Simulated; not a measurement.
# V_N in GaN (P6_3mc), charge −1, part 2 of 2

Aim: the structure, spin and electronic states of V_N in GaN (P6_3mc) with charge −1. The model is a cell of 72 host atoms with 1 N taken out.

Plane-wave PAW DFT, r2SCAN; relaxation and single points of a defect supercell at fixed charge in a uniform background.

So far: The structure; Relaxing the atoms, r2SCAN.

**2. Relaxing the atoms, r2SCAN (continued)**

Level of this step: plane-wave PAW DFT, r2SCAN; relaxation of all atoms of a defect supercell at fixed charge in a uniform background; PAW set soft_1.

Step by step:

| step | energy less that of the first step (eV) | largest force component (eV/Å) |
| --- | --- | --- |
| 1 | 0.0000 | 1.8140 |
| 2 | -1.9943 | 1.1482 |
| 3 | -2.6333 | 0.6128 |
| 4 | -2.8132 | 0.1442 |
| 5 | -2.8242 | 0.0862 |
| 6 | -2.8257 | 0.0172 |
| 7 | -2.8257 | 0.0172 |

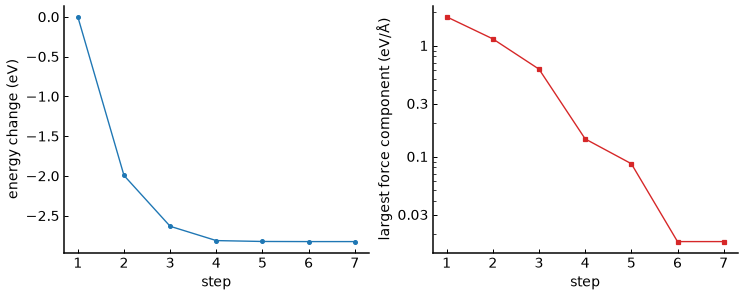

Energy and largest force along the relaxation.

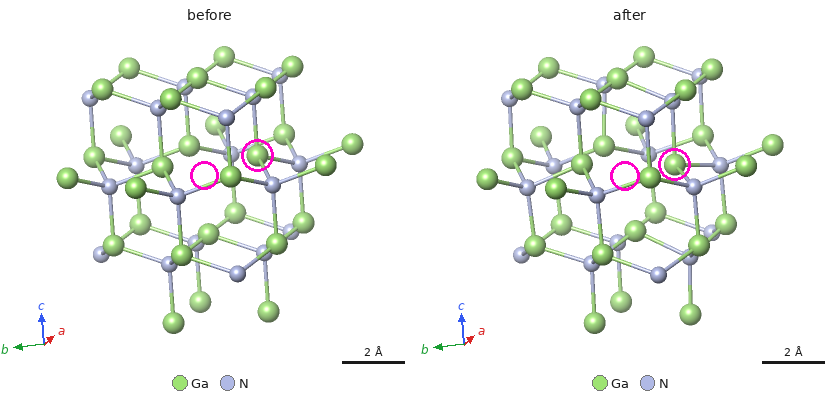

Before and after: the atoms that start within 5 Å of the centre. Ga26, which moves most, is ringed if it is among them. A ring with no atom in it marks the empty centre.

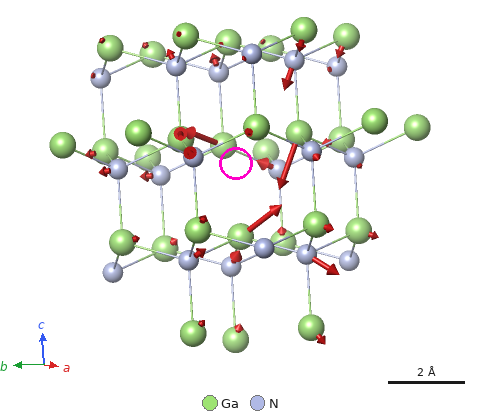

Displacements in the relaxation from the typed sites near the centre, exaggerated, the mean shift taken out; the longest in the cell stands for 0.30 Å. A ring marks the centre wherever it is empty.

The atoms that moved most (Å, from the sites as typed, ahead of the random displacement, the mean shift of all atoms taken out):

| atom | dx | dy | dz | length |
| --- | --- | --- | --- | --- |
| Ga26 | -0.019 | 0.116 | -0.271 | 0.295 |
| Ga34 | 0.265 | 0.100 | 0.057 | 0.289 |
| Ga57 | -0.253 | 0.110 | 0.074 | 0.285 |
| Ga33 | -0.024 | -0.235 | 0.134 | 0.271 |
| N28 | 0.001 | -0.162 | -0.113 | 0.197 |
| N32 | 0.001 | 0.059 | -0.132 | 0.144 |
| N11 | 0.104 | 0.062 | 0.041 | 0.128 |
| N58 | -0.101 | 0.063 | 0.041 | 0.125 |

The largest force component ends at 0.0172 eV/Å, within the tolerance of 0.02 eV/Å. The energy fell by 2.83 eV, counted from the randomly displaced start.

The atoms nearest to the centre after the run:

| atom | distance (Å) |
| --- | --- |
| Ga26 | 1.758 |
| Ga34 | 1.810 |
| Ga33 | 1.835 |
| Ga57 | 1.837 |
| N32 | 3.034 |
| N11 | 3.076 |
| N59 | 3.081 |
| N58 | 3.088 |
| N35 | 3.102 |

**3. Levels and charges at this geometry**

Defect states can disperse in a cell of this size, so the energy is taken again at a 2×2×2 shifted mesh, on the relaxed structure. This run also reports how far each state near the gap is spread.

The sampling is now a 2×2×2 shifted mesh.

File qm1.point/input.yaml:

```yaml
crystal:
  checkpoint: "../qm1.relax.run"
  host: checkpoint
total_charge: -1
basis:
  ecutwfc: 500
  xc_grid: 2
hamiltonian:
  xc: r2scan
  pseudopotentials: { kind: paw, paw: { folder: soft_1 } }
kpoints:
  mp_grid: { grid: [2, 2, 2], shift: [0.5, 0.5, 0.5] }
scf:
  occupations: { method: fermi_dirac, width: 0.01 }
  max_iter: 100
output:
  forces: true
  eigenvalues: true
  charged_corrections:
    epsilon: [5.83, 5.83, 6.02]
    static_epsilon: [10.1, 10.1, 11.19]
    defect_position: [0.555556, 0.444444, 0.437947]
  eigenstates: { localisation: true }
  populations: true
  band_densities: [{ bands: [v1, v1] }, { bands: [c1, c1] }]
  write_density: true
  write_potential: true
  volumetric_format: npy
checkpoint:
  read: "../qm1.relax.run"
  write: "../qm1.point.run"
  compress: false
  write_wavefunctions: false
  write_every: 100000
```

Launch:

```sh
$ dft run input.yaml --threads 8 --pin off --max-ram 15073MiB --backend cpu --events-out ev --progress --plain --runs-dir out
```

Numbers of over 12 decimals in the logs are rounded to 6 here.

The program printed:

```text
[...]
crystal.checkpoint: the structure is that of <dir>, a `relax` run, at its step 7: its result, under r2scan at a charge of -1 e; 71 atoms read, 0 with a starting moment; crystal.structure_sha256 for this input is
[...]
Crystal: 71 atoms, lattice volume = 818.845 Å³
Basis set: ecut = 500 eV, 20899 PW (Γ), exchange–correlation on 144×144×160 points (8 copies of the dense FFT grid, shifted against one another)
Bands: 393, of which v1, the nominal top of the filled ones, is band 322 counted from 1 (321 counted from 0)
Symmetry: 1 space group operations
[...]
k-points: 4 of 8 (time reversal used)
[...]
SCF iter   8: F=-149949.107915 eV  HF=-149949.107915 eV  |F-HF|=5.53e-10  |Δ(HF+E_count)|=   7.19e-8  Δρ=1.57e-6  dr2=1.74e-8  dr2_τ=1.23e-9  ethr=1.55e-11  ⟨swp⟩=7.8  Hψ=8273  notcnv=0
SCF 1 converged in 8 iterations: F = -149949.107915 eV  dr2 = 1.74e-8
[...]
SCF converged after 8 iterations
Free energy (F): -149949.107915 eV
[...]
Internal energy: -149949.107915 eV  (E = F + TS)
E sigma→0 (E₀):  -149949.107915 eV
Fermi energy:    11.980755 eV
[...]
--- Forces (eV/Å), atoms counted from 1 ---
  atom   1  Ga     0.01259101     0.00226717    -0.12865085
  atom   2  Ga    -0.04404181     0.05515727     0.04933100
  [... 8 atoms left out ...]
  atom  11  N     -0.01674879    -0.05060708    -0.03091728
  [... 14 atoms left out ...]
  atom  26  Ga     0.10626969     0.00324902     0.02573574
  atom  27  N      0.01416265    -0.03886258    -0.00550640
  [... 4 atoms left out ...]
  atom  32  N      0.00089835    -0.01366941    -0.01864615
  atom  33  Ga     0.14054525     0.01095678    -0.05602736
  atom  34  Ga    -0.04842586    -0.02862289     0.14403135
  atom  35  N     -0.02210309     0.00617472     0.00577382
  [... 21 atoms left out ...]
  atom  57  Ga     0.04944810    -0.06856431     0.05941980
  atom  58  N     -0.01272514     0.00775490     0.02491592
  atom  59  N      0.02101644     0.06864697    -0.04724901
  [... 12 atoms left out ...]
  max |Σ_I F_I| component: 8.92e-4 eV/Å
[...]
F Makov-Payne    = n/a  (the rows are of the electrons' constant alone; dft place-levels tells what screens the charge)
[...]
--- Band table (eV) ---
[...]
[... further k-points left out ...]
--- Löwdin populations: 71 sites ---
  site symbol       q [e]
     0     Ga     12.1594
     1     Ga     12.1684
  [... 8 atoms left out ...]
    10      N      5.8000
  [... 14 atoms left out ...]
    25     Ga     12.4582
    26      N      5.8198
  [... 4 atoms left out ...]
    31      N      5.8003
    32     Ga     12.4756
    33     Ga     12.4643
    34      N      5.8052
  [... 21 atoms left out ...]
    56     Ga     12.4694
    57      N      5.7999
    58      N      5.8035
  [... 12 atoms left out ...]
  spilling = 0.001756 (of n_electrons = 644.000000)
--- Band densities, each state counted as filled ---
  window                                       electrons  max residual (eV)  cut levels
  bands: [v1, v1]                               2.000000             1.1e-9           0
  bands: [c1, c1]                               2.000000             1.8e-4           0
```

Elapsed: 84 s, on 8 threads of Arm Neoverse V2, shared host; peak memory 7.2 GiB.

The column dr2 measures how far the density is from self-consistency, as an energy; F and HF (Harris–Foulkes) agree once it is small.

Under r2SCAN at a 2×2×2 shifted mesh the largest force component on this structure is 0.14 eV/Å, so it isn't at rest in these settings.

From eigenstates.tsv, first k-point; energies on the run's zero. The participation number counts the atoms that a state is spread over, of 71; bands count from 0.

| spin | band | energy (eV) | occupation | participation | largest share on | share |
| --- | --- | --- | --- | --- | --- | --- |
| both | 316 | 8.744 | 2.00 | 39.6 | N38 | 0.06 |
| both | 317 | 8.802 | 2.00 | 42.5 | N43 | 0.04 |
| both | 318 | 8.915 | 2.00 | 37.4 | Ga34 | 0.06 |
| both | 319 | 8.982 | 2.00 | 48.1 | N28 | 0.03 |
| both | 320 | 9.039 | 2.00 | 45.9 | N3 | 0.04 |
| both | 321 | 11.226 | 2.00 | 11.9 | Ga57 | 0.15 |
| both | 322 | 12.803 | 0.00 | 15.5 | Ga34 | 0.15 |
| both | 323 | 12.957 | 0.00 | 15.4 | Ga26 | 0.16 |
| both | 324 | 13.446 | 0.00 | 66.6 | Ga57 | 0.03 |
| both | 325 | 14.133 | 0.00 | 62.0 | Ga14 | 0.03 |
| both | 326 | 14.242 | 0.00 | 60.7 | Ga34 | 0.04 |

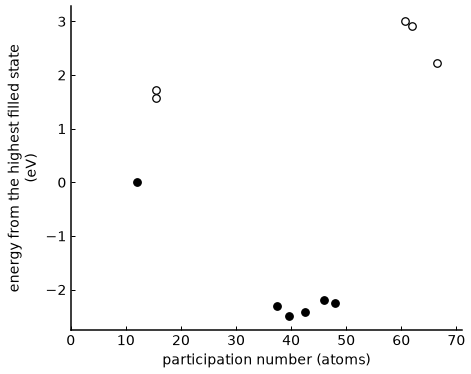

States next to the filling edge at the first k-point: energy against spread. Filled marks are occupied, open marks empty.

Under r2SCAN at the first k-point of a 2×2×2 shifted mesh, the highest filled state is spread over 12 of 71 atoms, and the lowest empty one, 1.58 eV above it, is spread over 15 of 71 atoms.

Löwdin populations of the atoms near the centre, and their excess over far atoms of the same element, which can also hold differences between inequivalent host sites (the log counts sites from 0):

| atom | distance from the centre (Å) | electrons | excess |
| --- | --- | --- | --- |
| Ga26 | 1.76 | 12.458 | 0.296 |
| Ga34 | 1.81 | 12.464 | 0.302 |
| Ga33 | 1.83 | 12.476 | 0.314 |
| Ga57 | 1.84 | 12.469 | 0.307 |
| N32 | 3.03 | 5.800 | -0.025 |
| N11 | 3.08 | 5.800 | -0.025 |
| N59 | 3.08 | 5.803 | -0.022 |
| N58 | 3.09 | 5.800 | -0.026 |

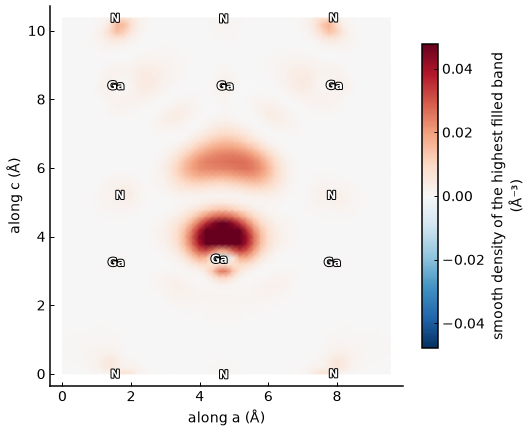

Smooth density of the highest filled band in the ac plane at fractional y = 0.444, through the centre, with atoms of Ga and N within 0.45 Å of it.

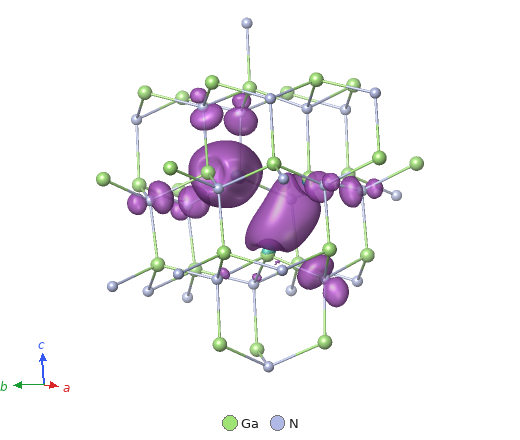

Surfaces of smooth density of the highest filled band = ±0.034 Å⁻³, which hold about 50 % of the integral of its size. The two colours are the two signs. Atoms within 5.5 Å of the centre are drawn.

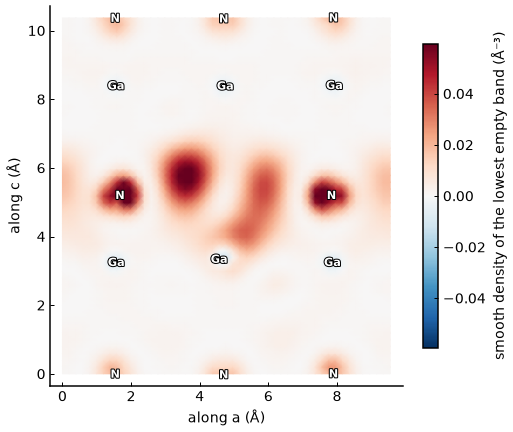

Smooth density of the lowest empty band in the ac plane at fractional y = 0.444, through the centre, with atoms of Ga and N within 0.45 Å of it.

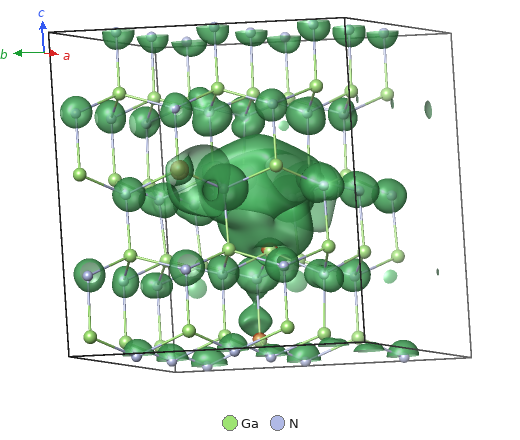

Surfaces of smooth density of the lowest empty band = ±0.0073 Å⁻³, which hold about 50 % of the integral of its size. The two colours are the two signs.

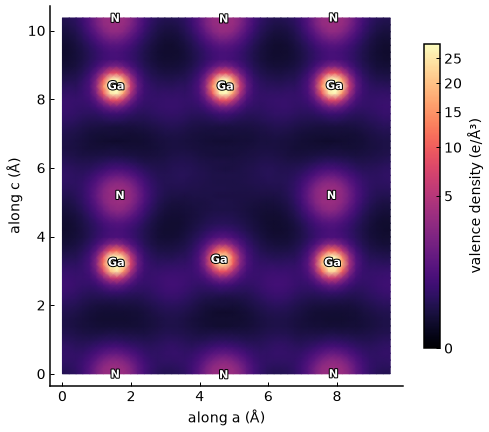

Valence density in the ac plane at fractional y = 0.444, through the centre, with atoms of Ga and N within 0.45 Å of it. It is the smooth field of the valence electrons, not physical close to the nuclei. The colour scale is stretched toward low values.

From the caveats of place-levels on the r2SCAN run of this state at a 2×2×2 shifted mesh, each cut to its opening words:

- charge −1: it parts from the run at its places by a charge that spreads by about 1.7 Å along one vector (1.4 Å or more is wide), by its potential at epsilon [5.83, 5.83, [...]
- charge −1: its displacements don't fall off away from the defect: farther atoms stand 0.031 Å off the host's places

**4. Results**

```yaml
charge: −1
total_moment: none, the run has no spin polarisation
energy_gained_in_the_first_finished_relaxation_of_this_state_as_set_up: 2.83 eV, from the randomly displaced start
largest_displacement_from_the_ideal_sites: 0.30 Å
atoms_nearest_to_the_centre: Ga 1.76, Ga 1.81, Ga 1.83, Ga 1.84, N 3.03, N 3.08, N 3.08, N 3.09, N 3.10 Å
highest_filled_state_at_the_first_k_point: spread over 12 of 71 atoms
lowest_empty_state_at_the_first_k_point: 1.58 eV above it, spread over 15 of 71 atoms
```

In words: At charge −1 the cell relaxes by 2.83 eV from its start (a figure that depends in part on that start) in its first finished relaxation; after the last one (r2SCAN) atoms stand up to 0.30 Å from the ideal sites; at the first k-point the highest filled state is spread over 12 of 71 atoms and the lowest empty one lies 1.58 eV above it. place-levels (r2SCAN) holds charge −1 at 0 μB, and puts (0/−1) at 2.67 eV above the valence top, with a gap of 2.35 eV. The energy fell by 2.826 eV from the randomly displaced start; against the sites as typed, Ga26 ends farthest off, by 0.30 Å, once the mean shift is taken out. Against a neutral run at the same places, place-levels reads the difference in charge as wide (1.65 Å where it is widest against the cell, wide from 1.43 Å); the carrier so read can be that of either run. What this leaves open: r2SCAN makes the gap too small and tends to spread out bound carriers; force components of up to 0.14 eV/Å remain in a run at the final settings.

[Logs are printed without paths, hosts, clocks, repeated set-up lines and the standing remarks that a program may print on its own settings, such as how far it seeks lower states.]

[Hosts, paths, dates, database ids (printed as entryN), source tags and the programs' standing remarks are cut or masked in the printed files.]

[A defect's name tells the site on which it was built; relaxed atoms can leave that site.]

[For some hosts the program warned that the k-mesh of the response run may be too coarse for force constants and the static dielectric constant; such warnings are not shown here.]
